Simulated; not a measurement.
# How the lattice of CdO takes up heat

Monteponite (CdO) in the cubic space group Fm3̄m; a = 4.690 Å. The phonons behind the curve were computed with PBEsol from force constants that density-functional perturbation theory gave on 4 × 4 × 4 wavevectors (a plane-wave cutoff of 420 eV and 16 × 16 × 16 k-points), at the computed lattice constants.

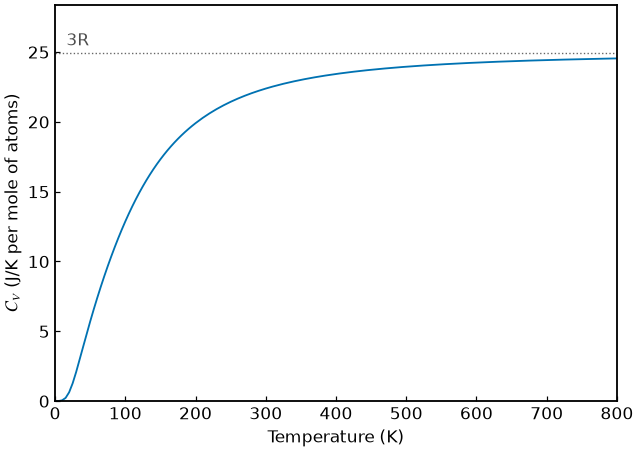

At 300 K the heat capacity is 22.4 J/K per mole of atoms, 90 % of the classical 3R = 24.9. Half of 3R is reached at 97 K and 90 % at 304 K. The highest phonon frequency is 455 cm⁻¹, which corresponds to 655 K: far below that temperature the stiffest modes are hardly excited. The calculation is harmonic and at constant volume, so a measured heat capacity at constant pressure lies somewhat higher at high temperature.

Measured cost: 3.4 min on 8 threads of Arm Neoverse V1, shared host (DFPT phonons, PBEsol, CdO, 2 atoms, k-mesh 16×16×16, cutoff 420 eV, q-mesh 4×4×4).
